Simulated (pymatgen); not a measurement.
# Sr₂Cu₃O₅ seen with X-rays and with neutrons

Sr₂Cu₃O₅ in the orthorhombic space group Immm, a = 3.460 Å, b = 3.952 Å and c = 18.699 Å (computed by DFT). The two patterns below are simulations from the same structure, for X-rays of 0.4959 Å and neutrons of 1.494 Å (without magnetic scattering). The axis d doesn’t depend on the wavelength, so lines of the same planes stand at the same place.

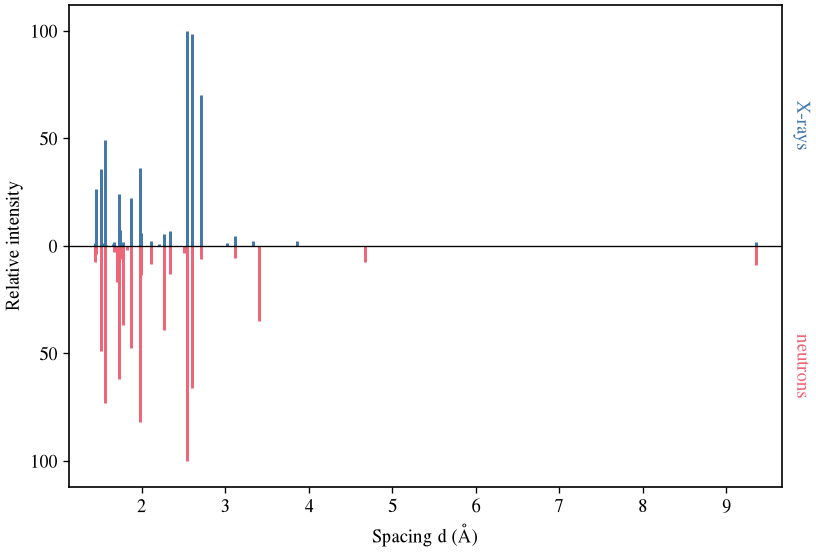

(105), at d = 2.540 Å, is the strongest line with both in the range shown. (020) goes from 36 % with X-rays to 82 % with neutrons. (015) goes from 70 % with X-rays to 6 % with neutrons. X-rays scatter from electrons, so Sr with 38 of them outweighs O with 8, and the atoms' scattering falls off towards small d. Neutrons scatter from nuclei, without such a fall-off, and with scattering lengths that have nothing to do with the number of electrons: 7.0 fm for Sr, 7.7 fm for Cu and 5.8 fm for O. The X-ray pattern was computed with the atoms at rest, the neutron pattern with B factors of 0.9 to 1.1 Å². Both patterns are scaled to their strongest line in the range shown; lines under about 2 % are missing. The structure is taken as given: this run doesn't tell whether it is the form that the compound takes at room conditions.

What the underlying runs cost (pymatgen, Sr2Cu3O5), all on 1 thread of Arm Neoverse V1, shared host:

| run | wall time |
| --- | --- |
| X-ray powder pattern | 1.6 s |
| neutron powder pattern | 1.6 s |
